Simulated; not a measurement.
# V_F (+1) in a 40-atom cell of BaLiF3 (Pm-3m)

One charge state (+1) of a vacancy in BaLiF3 (Pm-3m), run in a cell of 40 host atoms with 1 F taken out.

Calculated with an electronic-structure code; plane-wave PAW DFT, PBEsol; relaxation and single points of a defect supercell at fixed charge in a uniform background.

## Step 1: The structure

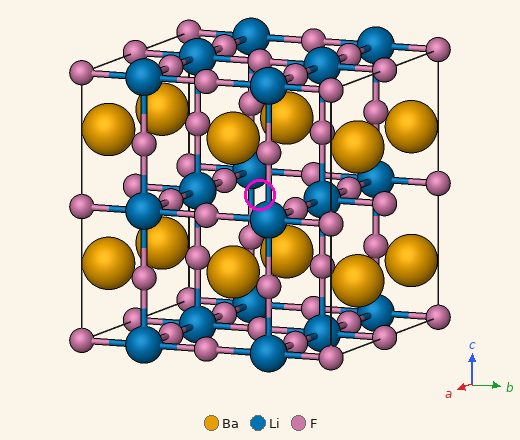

The starting structure, seen slightly off an axis (barium orange, lithium blue, fluorine pink). A ring marks the centre wherever it is empty. Some periodic images of atoms are drawn too.

The cell holds 39 atoms: 8 Ba, 8 Li and 23 F. Cell: a = 7.917 Å, b = 7.917 Å, c = 7.917 Å, α = 90.0°, β = 90.0°, γ = 90.0°. It derives from BaLiF3 (space group Pm-3m). Nearest the centre at fractional (0.250, 0.500, 0.250): Li12 at 1.98 Å, Li2 at 1.98 Å, F13 at 2.80 Å, F14 at 2.80 Å, F32 at 2.80 Å, F18 at 2.80 Å, F9 at 2.80 Å, F3 at 2.80 Å. The cell carries charge +1.

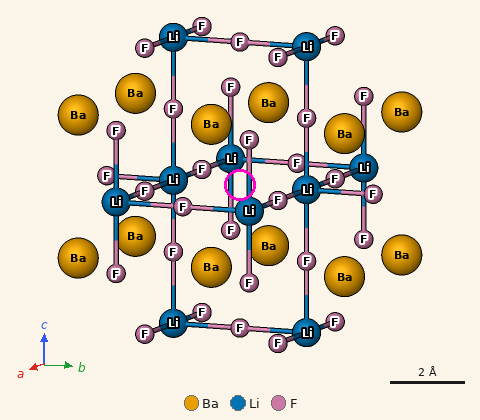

The atoms within 5 Å of the centre. A ring marks the centre wherever it is empty.

Coordinates:

```xyz
39
Lattice="7.9171 0.0000 0.0000 0.0000 7.9171 0.0000 0.0000 0.0000 7.9171" Properties=species:S:1:pos:R:3 pbc="T T T"
Ba    0.0000    0.0000    0.0000
Li    1.9793    1.9793    1.9793
F     0.0000    1.9793    1.9793
F     1.9793    1.9793    0.0000
F     1.9793    0.0000    1.9793
Ba    0.0000    0.0000    3.9585
Li    1.9793    1.9793    5.9378
F     0.0000    1.9793    5.9378
F     1.9793    1.9793    3.9585
F     1.9793    0.0000    5.9378
Ba    0.0000    3.9585    0.0000
Li    1.9793    5.9378    1.9793
F     0.0000    5.9378    1.9793
F     1.9793    5.9378    0.0000
Ba    0.0000    3.9585    3.9585
Li    1.9793    5.9378    5.9378
F     0.0000    5.9378    5.9378
F     1.9793    5.9378    3.9585
F     1.9793    3.9585    5.9378
Ba    3.9585    0.0000    0.0000
Li    5.9378    1.9793    1.9793
F     3.9585    1.9793    1.9793
F     5.9378    1.9793    0.0000
F     5.9378    0.0000    1.9793
Ba    3.9585    0.0000    3.9585
Li    5.9378    1.9793    5.9378
F     3.9585    1.9793    5.9378
F     5.9378    1.9793    3.9585
F     5.9378    0.0000    5.9378
Ba    3.9585    3.9585    0.0000
Li    5.9378    5.9378    1.9793
F     3.9585    5.9378    1.9793
F     5.9378    5.9378    0.0000
F     5.9378    3.9585    1.9793
Ba    3.9585    3.9585    3.9585
Li    5.9378    5.9378    5.9378
F     3.9585    5.9378    5.9378
F     5.9378    5.9378    3.9585
F     5.9378    3.9585    5.9378
```

Screening for the image-charge correction: ε∞ = 2.68, ε0 = 15.74, from a response run on this crystal (DFPT, PBEsol) at that run's own cell.

The cell's shortest repeat is 7.9 Å.

## Step 2: Relaxation, PBEsol

The atoms start from small random displacements, which break the site symmetry. Forces are taken at the zone centre alone. The cell holds 1 electron fewer than the neutral one, with a uniform background that keeps it neutral on the whole.

The input, qp1.relax/input.yaml:

```yaml
crystal:
  lattice:
    - [3.95853372, 0.0, 0.0]
    - [0.0, 3.95853372, 0.0]
    - [0.0, 0.0, 3.95853372]
  atoms:
    - { symbol: Ba, position: [0.0, 0.0, 0.0] }
    - { symbol: Li, position: [0.5, 0.5, 0.5] }
    - { symbol: F, position: [0.0, 0.5, 0.5] }
    - { symbol: F, position: [0.5, 0.5, 0.0] }
    - { symbol: F, position: [0.5, 0.0, 0.5] }
  supercell: [2, 2, 2]
  defects: [{ vacancy: 14 }]
total_charge: 1
basis:
  ecutwfc: 420
  xc_grid: 2
hamiltonian:
  xc: pbesol
  pseudopotentials: { kind: paw, paw: { folder: soft_1 }, xc_functional: pbe }
kpoints:
  mp_grid: { grid: [1, 1, 1] }
scf:
  occupations: { method: fixed }
  max_iter: 60
output:
  forces: true
  charged_corrections: { epsilon: 2.68, static_epsilon: 15.74 }
relax:
  f_tol: 0.03
  max_steps: 80
  random_displacement: { seed: 2831 }
checkpoint:
  write: "../qp1.relax.run"
  compress: false
  write_wavefunctions: true
  write_every: 100000
```

The run is started by

```console
> dft run input.yaml --threads 4 --pin off --max-ram 15073MiB --backend cpu --events-out ev --progress --plain --runs-dir out
```

Numbers of over 12 decimals in the logs are rounded to 6 here.

Output:

```text
[... repeated set-up lines and file paths are left out, and long positions are rounded to six places ...]
Engine: dft, aarch64-unknown-linux-gnu
Pseudopotentials: kind: paw
Pseudopotential: Ba, paw, valence charge 10, recommended cutoff 420 eV (normal), soft_1/Ba.paw
Pseudopotential: Li, paw, valence charge 3, recommended cutoff 420 eV (normal), soft_1/Li.paw
Pseudopotential: F, paw, valence charge 7, recommended cutoff 420 eV (normal), soft_1/F.paw
Functional definition: PBEsol
  exchange = pbesol_x
  correlation = pbesol_c
Crystal: 39 atoms, lattice volume = 496.241 Å³
Basis set: ecut = 420 eV, 9771 PW (Γ), exchange–correlation on 108×108×108 points (8 copies of the dense FFT grid, shifted against one another)
Bands: 171, of which v1, the nominal top of the filled ones, is band 132 counted from 1 (131 counted from 0)
Symmetry: 1 space group operations
k-points: 1
Non-local potential: Ba, projectors of the file, l = 0: 3, l = 1: 2, l = 2: 2, l = 3: 2
Non-local potential: Li, projectors of the file, l = 0: 3, l = 1: 2, l = 2: 1
Non-local potential: F, projectors of the file, l = 0: 2, l = 1: 2, l = 2: 1
PAW form: soft (Blöchl's): semilocal exchange-correlation on the pseudo side does not see the compensation charge
PAW frozen core: Ba, regenerated for the run's functional, and the local potential with it (the file was generated under x = pbe(κ = 0.804, μ = 0.219515), c = pbe(β = 0.066725))
PAW frozen core: F, regenerated for the run's functional, and the local potential with it (the file was generated under x = pbe(κ = 0.804, μ = 0.219515), c = pbe(β = 0.066725))
PAW one-centre angular grid: Ba, 194 points (default); XC on 64 Gauss nodes
PAW one-centre angular grid: Li, 110 points (default); XC on 64 Gauss nodes
PAW one-centre angular grid: F, 110 points (default); XC on 64 Gauss nodes
Initial density: superposition of atomic densities (chi_scale 0.1, normalization cell, long waves kept (reshape's long-wave potential 0.19 eV rms))
Initial wavefunctions: pseudopotential atomic-orbital guess
Functional: x = pbesol(κ = 0.804, μ = 0.123457), c = pbesol(β = 0.046)
SCF iter   1: F=—  HF=-67036.919115 eV  |F-HF|=—  |Δ(HF+E_count)|=         —  Δρ=1.30e-1  dr2=7.71e1  ethr=3.10e-3  ⟨swp⟩=6.0  Hψ=614  notcnv=0  defer=36
preconditioner: auto → Resta (q_TF=auto, 2.456 Å⁻¹)  ε∞=4.0  [insulator: Δε(μ)=2.191 eV  Ē_g=14.587 eV  n_scr=122 (ndim 8)  ℏωp=25.4 eV  f_vac=0.000  ε∞_Penn≈4.0]
SCF iter   2: F=—  HF=-67017.935021 eV  |F-HF|=—  |Δ(HF+E_count)|=    1.90e1  Δρ=4.82e-2  dr2=8.06e0  ethr=3.10e-3  ⟨swp⟩=4.0  Hψ=379  notcnv=0  defer=36
SCF iter   3: F=—  HF=-67016.389206 eV  |F-HF|=—  |Δ(HF+E_count)|=    1.55e0  Δρ=1.82e-2  dr2=2.43e0  ethr=3.05e-3  ⟨swp⟩=2.0  Hψ=203  notcnv=0  defer=37
SCF iter   4: F=—  HF=-67015.761163 eV  |F-HF|=—  |Δ(HF+E_count)|=   6.28e-1  Δρ=4.54e-3  dr2=1.49e-1  ethr=9.22e-4  ⟨swp⟩=3.0  Hψ=266  notcnv=0  defer=37
SCF iter   5: F=—  HF=-67015.757872 eV  |F-HF|=—  |Δ(HF+E_count)|=   3.29e-3  Δρ=3.45e-3  dr2=3.70e-2  ethr=5.64e-5  ⟨swp⟩=4.0  Hψ=305  notcnv=0  defer=37
SCF iter   6: F=—  HF=-67015.752913 eV  |F-HF|=—  |Δ(HF+E_count)|=   4.96e-3  Δρ=5.88e-4  dr2=2.38e-3  ethr=1.40e-5  ⟨swp⟩=3.0  Hψ=256  notcnv=0  defer=37
SCF iter   7: F=—  HF=-67015.755655 eV  |F-HF|=—  |Δ(HF+E_count)|=   2.74e-3  Δρ=1.82e-4  dr2=2.37e-4  ethr=9.01e-7  ⟨swp⟩=3.0  Hψ=272  notcnv=0  defer=37
SCF iter   8: F=—  HF=-67015.756094 eV  |F-HF|=—  |Δ(HF+E_count)|=   4.39e-4  Δρ=2.28e-4  dr2=1.56e-4  ethr=8.97e-8  ⟨swp⟩=3.0  Hψ=305  notcnv=0  defer=37
SCF iter   9: F=-67015.756102 eV  HF=-67015.756094 eV  |F-HF|=8.06e-6  |Δ(HF+E_count)|=   3.79e-7  Δρ=2.49e-5  dr2=4.05e-6  ethr=8.52e-9  ⟨swp⟩=2.0  Hψ=561  notcnv=0
SCF 1 converged in 9 iterations: F = -67015.756102 eV  dr2 = 4.05e-6
  greatest PAW one-centre occupation: 1.000 electrons in one spin orbital (limit 2), on the Li atom at site 25 (counted from 0), in its partial waves of l = 0
relax step   1: F+E_penalty+E_count = -67015.75610209 eV  Δ(F+E_penalty+E_count) = +0.000e0 eV  max|allowed force component| = 1.170e0 eV/Å  Δτ_max = 0.0000 Å  (9 SCF iters, dr2 threshold 2.25e-5 eV, accepted)
[... the SCF cycles and remarks between the steps are left out from here to the last step ...]
relax step   2: F+E_penalty+E_count = -67016.30046544 eV  Δ(F+E_penalty+E_count) = -5.444e-1 eV  max|allowed force component| = 1.207e0 eV/Å  Δτ_max = 0.1959 Å  (7 SCF iters, dr2 threshold 8.56e-5 eV, accepted)
relax step   3: F+E_penalty+E_count = -67016.83810036 eV  Δ(F+E_penalty+E_count) = -5.376e-1 eV  max|allowed force component| = 5.701e-2 eV/Å  Δτ_max = 0.1476 Å  (7 SCF iters, dr2 threshold 9.11e-5 eV, accepted)
relax step   4: F+E_penalty+E_count = -67016.83810071 eV  Δ(F+E_penalty+E_count) = -3.442e-7 eV  max|allowed force component| = 5.731e-2 eV/Å  Δτ_max = 0.0000 Å  (4 SCF iters, accepted)
SCF iter   1: F=—  HF=-67016.842541 eV  |F-HF|=—  |Δ(HF+E_count)|=         —  Δρ=1.63e-3  dr2=5.65e-3  ethr=6.66e-5  ⟨swp⟩=5.0  Hψ=343  notcnv=0  defer=37
SCF iter   2: F=—  HF=-67016.842095 eV  |F-HF|=—  |Δ(HF+E_count)|=   4.47e-4  Δρ=8.44e-4  dr2=1.48e-3  ethr=2.14e-6  ⟨swp⟩=2.0  Hψ=250  notcnv=0  defer=37
SCF iter   3: F=—  HF=-67016.842030 eV  |F-HF|=—  |Δ(HF+E_count)|=   6.44e-5  Δρ=2.14e-4  dr2=1.53e-4  ethr=5.62e-7  ⟨swp⟩=2.0  Hψ=235  notcnv=0  defer=37
SCF iter   4: F=—  HF=-67016.842006 eV  |F-HF|=—  |Δ(HF+E_count)|=   2.47e-5  Δρ=5.93e-5  dr2=1.56e-5  ethr=5.80e-8  ⟨swp⟩=2.0  Hψ=257  notcnv=0  defer=32
SCF iter   5: F=—  HF=-67016.842861 eV  |F-HF|=—  |Δ(HF+E_count)|=   8.55e-4  Δρ=1.66e-5  dr2=1.12e-6  ethr=5.91e-9  ⟨swp⟩=2.0  Hψ=273  notcnv=0  defer=30
SCF iter   6: F=—  HF=-67016.842861 eV  |F-HF|=—  |Δ(HF+E_count)|=   7.09e-7  Δρ=1.22e-5  dr2=4.35e-7  ethr=4.25e-10  ⟨swp⟩=2.0  Hψ=271  notcnv=0  defer=30
SCF iter   7: F=-67016.842861 eV  HF=-67016.842861 eV  |F-HF|=3.03e-8  |Δ(HF+E_count)|=   6.09e-8  Δρ=2.15e-6  dr2=2.03e-8  ethr=3.79e-11  ⟨swp⟩=2.0  Hψ=562  notcnv=0
SCF 5 converged in 7 iterations: F = -67016.842861 eV  dr2 = 2.03e-8
relax step   5: F+E_penalty+E_count = -67016.84286128 eV  Δ(F+E_penalty+E_count) = -4.761e-3 eV  max|allowed force component| = 3.227e-3 eV/Å  Δτ_max = 0.0311 Å  (7 SCF iters, accepted)
NSCF: frozen V_eff on 1 k-points
the band table was solved once a step of the walk had ended and its energy, with any forces and stress, was formed, with the checks that follow a solve (934 applications of the Hamiltonian). They found nothing against the state; [...]
SCF converged after 7 iterations
Free energy (F): -67016.842861 eV
Harris-Foulkes:  -67016.842861 eV  (|F-HF|=3.03e-8)
Internal energy: -67016.842861 eV  (E = F + TS)
E sigma→0 (E₀):  -67016.842861 eV
Fermi energy:    4.958461 eV
--- Per-component energies (eV) ---
  E_band       = -1156.007568
  E_kinetic    = 5965.667982
  E_local      = -15419.125383  (includes V_loc(G=0)·N_el)
  E_nonlocal   = 2608.845707
  E_hartree    = 5611.365113
  E_xc         = -3405.900969
  E_vxc        = -3392.922438  (∫ρ·V_xc dr)
  E_paw        = -45615.609877  (= ΣΔE_a)
  E_vpaw       = -2141.215275  (= ΣTr[D̂ρ^β])
  E_aug_tail   = 0.018269  (compensation charges beyond the density's cutoff)
  E_ewald      = -16764.291382
  E_core_change = 2.187681  (= ΣΔE_core)
  E_smearing   = -0.000000  (= −TS)
  E_closure    = 0.000000  (closes the sum)
  E_deformation_potential = 18.134403  (in the stress; not in F)
  Σ components = -67016.842861   (vs F -67016.842861, Δ=0.00e0)
--- Forces (eV/Å), atoms counted from 1 ---
  atom   1  Ba     0.00002409    -0.00029977    -0.00015621
  atom   2  Li     0.00010636     0.00165682    -0.00035464
  atom   3  F     -0.00030531     0.00027837    -0.00053279
  atom   4  F      0.00027392     0.00085854    -0.00008984
  atom   5  F     -0.00132877     0.00003501    -0.00085509
  atom   6  Ba    -0.00046566    -0.00023782     0.00069441
  atom   7  Li    -0.00012613     0.00122601    -0.00015373
  atom   8  F      0.00015494     0.00076834     0.00029683
  atom   9  F      0.00036901     0.00025552     0.00005906
  atom  10  F      0.00091355     0.00053390     0.00053981
  atom  11  Ba     0.00202816     0.00053703     0.00093823
  atom  12  Li     0.00026518    -0.00181069     0.00035980
  atom  13  F      0.00014356    -0.00162342     0.00058323
  atom  14  F      0.00024639    -0.00039312    -0.00010943
  atom  15  Ba     0.00053526     0.00060074    -0.00206745
  atom  16  Li     0.00011438    -0.00136993    -0.00022869
  atom  17  F      0.00012149    -0.00043657     0.00011157
  atom  18  F      0.00021566     0.00122168     0.00050707
  atom  19  F      0.00003545    -0.00026780     0.00000081
  atom  20  Ba     0.00055833     0.00016637     0.00042460
  atom  21  Li     0.00019179     0.00128490     0.00013116
  atom  22  F      0.00040959    -0.00188099     0.00022925
  atom  23  F     -0.00073634     0.00156359    -0.00014682
  atom  24  F      0.00110042    -0.00025371    -0.00023868
  atom  25  Ba     0.00019340    -0.00016984     0.00123782
  atom  26  Li     0.00017492     0.00316555     0.00074102
  atom  27  F     -0.00009236     0.00273726    -0.00023191
  atom  28  F     -0.00009081     0.00190850    -0.00020436
  atom  29  F     -0.00109392     0.00004972    -0.00035405
  atom  30  Ba    -0.00198049     0.00041139     0.00137189
  atom  31  Li    -0.00036864    -0.00092098     0.00008473
  atom  32  F      0.00064418     0.00148479    -0.00059390
  atom  33  F      0.00031274    -0.00199532    -0.00001037
  atom  34  F     -0.00129788    -0.00009755     0.00023580
  atom  35  Ba    -0.00102946    -0.00012414    -0.00162941
  atom  36  Li    -0.00035236    -0.00322699     0.00052572
  atom  37  F     -0.00000161    -0.00253829     0.00031428
  atom  38  F      0.00006903    -0.00263920    -0.00034598
  atom  39  F      0.00008812    -0.00044844    -0.00107067
  max |Σ_I F_I| component: 2.02e-5 eV/Å
--- Charged-cell corrections in eV (Makov–Payne, q = +1.000 e, ε = 15.740) ---
  F (periodic)     = -67016.842861  (uncorrected; the corrections below are reported, never added to it)
  E_corr1          = +0.163930  (monopole, q²α_M/2εL)
  F Makov-Payne    = -67016.678932  (F + E_corr1; no measured alignment; for a localised charge, not one spread in a band: unchecked)
  no potential alignment in this run, which stands beside a crystal: run the host's input off dft write-host-input, and read the two finished runs by dft place-levels (neither reads a slab, a wire or a sheet, whose cell leaves a vacuum)
--- Band table (eV) ---
  k-point 0: bands = ["-35.2044", "-35.2017", "-35.1091", "-35.1072", [... 163 left out ...] "15.9247", "16.0366", "16.3747", "16.4202"]
--- Relaxed structure (5 steps of the walk, 5 accepted, 0 SCFs on fresh bases) ---
  F+E_penalty+E_count = -67016.84286128 eV   max|allowed force component| = 3.227e-3 eV/Å
  atoms:
    - { symbol: Ba, position: [-0.001937, -0.000477, -0.001931] }
    - { symbol: Li, position: [0.250189, 0.230315, 0.250136] }
    - { symbol: F, position: [0.008891, 0.265618, 0.250170] }
    - { symbol: F, position: [0.249990, 0.265825, 0.008838] }
    - { symbol: F, position: [0.250745, -0.000483, 0.250321] }
    - { symbol: Ba, position: [-0.001934, -0.000479, 0.502098] }
    - { symbol: Li, position: [0.250080, 0.253755, 0.750095] }
    - { symbol: F, position: [0.000440, 0.246409, 0.750028] }
    - { symbol: F, position: [0.250114, 0.266181, 0.491354] }
    - { symbol: F, position: [0.249776, -0.000530, 0.749901] }
    - { symbol: Ba, position: [-0.007491, 0.499507, -0.007441] }
    - { symbol: Li, position: [0.250165, 0.768720, 0.250097] }
    - { symbol: F, position: [0.008815, 0.733594, 0.249987] }
    - { symbol: F, position: [0.250107, 0.733113, 0.008856] }
    - { symbol: Ba, position: [-0.007461, 0.499505, 0.507688] }
    - { symbol: Li, position: [0.250062, 0.745242, 0.750096] }
    - { symbol: F, position: [0.000442, 0.752614, 0.750134] }
    - { symbol: F, position: [0.249969, 0.732666, 0.491272] }
    - { symbol: F, position: [0.250382, 0.499502, 0.750273] }
    - { symbol: Ba, position: [0.502150, -0.000499, -0.002047] }
    - { symbol: Li, position: [0.750076, 0.253807, 0.250089] }
    - { symbol: F, position: [0.491279, 0.266746, 0.250024] }
    - { symbol: F, position: [0.750167, 0.246167, 0.000452] }
    - { symbol: F, position: [0.749554, -0.000437, 0.250045] }
    - { symbol: Ba, position: [0.502204, -0.000479, 0.502148] }
    - { symbol: Li, position: [0.750143, 0.243852, 0.750080] }
    - { symbol: F, position: [0.499773, 0.245798, 0.750153] }
    - { symbol: F, position: [0.750035, 0.246061, 0.499755] }
    - { symbol: F, position: [0.750466, -0.000478, 0.750171] }
    - { symbol: Ba, position: [0.507675, 0.499508, -0.007492] }
    - { symbol: Li, position: [0.750107, 0.745261, 0.250084] }
    - { symbol: F, position: [0.491294, 0.732379, 0.250154] }
    - { symbol: F, position: [0.750004, 0.752901, 0.000434] }
    - { symbol: F, position: [0.750678, 0.499539, 0.250135] }
    - { symbol: Ba, position: [0.507669, 0.499532, 0.507703] }
    - { symbol: Li, position: [0.750160, 0.755190, 0.750083] }
    - { symbol: F, position: [0.499753, 0.753224, 0.750011] }
    - { symbol: F, position: [0.750134, 0.753013, 0.499757] }
    - { symbol: F, position: [0.749999, 0.499532, 0.750132] }
```

Elapsed: 12 s, on 4 threads of Arm Neoverse V1, shared host; peak memory 0.62 GiB.

The steps of the relaxation:

```csv
step,energy less that of the first step (eV),largest force component (eV/Å)
1,0.0000,1.1704
2,-0.5444,1.2075
3,-1.0820,0.0570
4,-1.0820,0.0573
5,-1.0868,0.0032
```

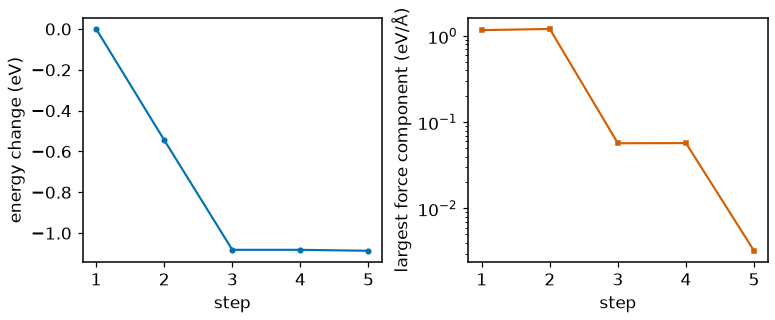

Energy and largest force along the relaxation.

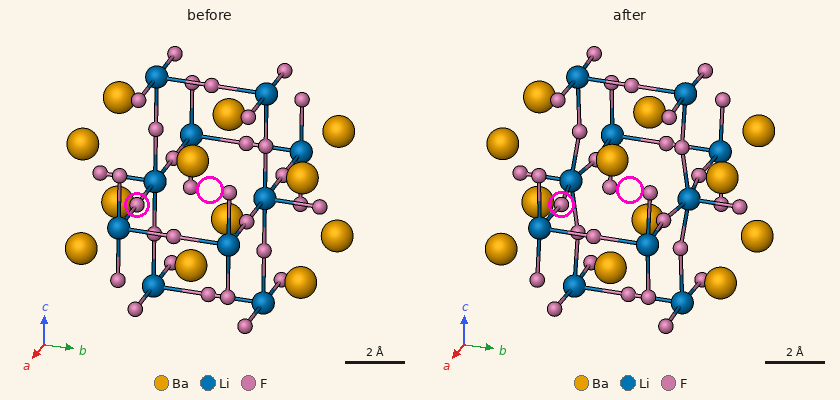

Before and after: the atoms that start within 5 Å of the centre. F22, which moves most, is ringed if it is among them. A ring with no atom in it marks the empty centre.

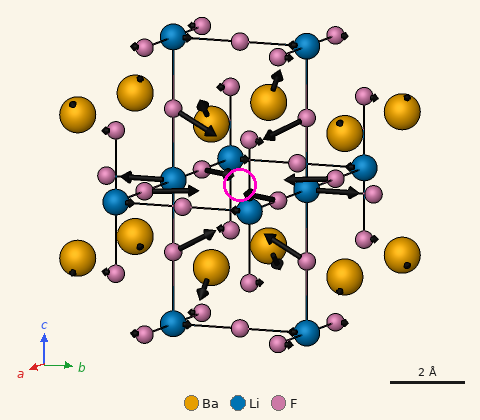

Displacements in the relaxation from the typed sites near the centre, exaggerated, the mean shift taken out; the longest in the cell stands for 0.15 Å. A ring marks the centre wherever it is empty.

The atoms that moved most (Å, from the sites as typed, ahead of the random displacement, the mean shift of all atoms taken out):

| atom | dx | dy | dz | length |
| --- | --- | --- | --- | --- |
| F22 | -0.070 | 0.136 | -0.001 | 0.153 |
| F32 | -0.070 | -0.136 | 0.000 | 0.153 |
| Li2 | 0.001 | -0.152 | 0.000 | 0.152 |
| Li12 | 0.000 | 0.152 | 0.000 | 0.152 |
| F18 | -0.001 | -0.133 | -0.070 | 0.151 |
| F9 | 0.000 | 0.132 | -0.069 | 0.149 |
| F14 | 0.000 | -0.130 | 0.069 | 0.147 |
| F4 | -0.001 | 0.129 | 0.069 | 0.146 |

Final coordinates:

```xyz
39
Lattice="7.9171 0.0000 0.0000 0.0000 7.9171 0.0000 0.0000 0.0000 7.9171" Properties=species:S:1:pos:R:3 pbc="T T T"
Ba   -0.0153   -0.0038   -0.0153
Li    1.9808    1.8234    1.9803
F     0.0704    2.1029    1.9806
F     1.9792    2.1046    0.0700
F     1.9852   -0.0038    1.9818
Ba   -0.0153   -0.0038    3.9751
Li    1.9799    2.0090    5.9386
F     0.0035    1.9508    5.9380
F     1.9802    2.1074    3.8901
F     1.9775   -0.0042    5.9370
Ba   -0.0593    3.9546   -0.0589
Li    1.9806    6.0860    1.9800
F     0.0698    5.8079    1.9792
F     1.9801    5.8041    0.0701
Ba   -0.0591    3.9546    4.0194
Li    1.9798    5.9001    5.9386
F     0.0035    5.9585    5.9389
F     1.9790    5.8006    3.8894
F     1.9823    3.9546    5.9400
Ba    3.9756   -0.0040   -0.0162
Li    5.9384    2.0094    1.9800
F     3.8895    2.1118    1.9795
F     5.9391    1.9489    0.0036
F     5.9343   -0.0035    1.9796
Ba    3.9760   -0.0038    3.9755
Li    5.9389    1.9306    5.9384
F     3.9567    1.9460    5.9390
F     5.9381    1.9481    3.9566
F     5.9415   -0.0038    5.9392
Ba    4.0193    3.9546   -0.0593
Li    5.9386    5.9003    1.9799
F     3.8896    5.7983    1.9805
F     5.9378    5.9608    0.0034
F     5.9432    3.9549    1.9803
Ba    4.0193    3.9548    4.0195
Li    5.9391    5.9789    5.9385
F     3.9566    5.9633    5.9379
F     5.9389    5.9617    3.9566
F     5.9378    3.9548    5.9388
```

The largest force component ends at 0.0032 eV/Å, within the tolerance of 0.03 eV/Å. The energy fell by 1.09 eV, counted from the randomly displaced start.

The atoms nearest to the centre after the run:

```
atom  distance (Å)
Li12         2.127
 Li2         2.135
 F32         2.652
 F18         2.654
 F14         2.655
 F22         2.657
 F13         2.658
  F9         2.660
  F4         2.661
  F3         2.662
```

[end of part 1 of 2]

[Logs are printed without paths, hosts, clocks, repeated set-up lines and the standing remarks that a program may print on its own settings, such as how far it seeks lower states.]

[Hosts, paths, dates, database ids (printed as entryN), source tags and the programs' standing remarks are cut or masked in the printed files.]

[A defect's name tells the site on which it was built; relaxed atoms can leave that site.]

[For some hosts the program warned that the k-mesh of the response run may be too coarse for force constants and the static dielectric constant; such warnings are not shown here.]
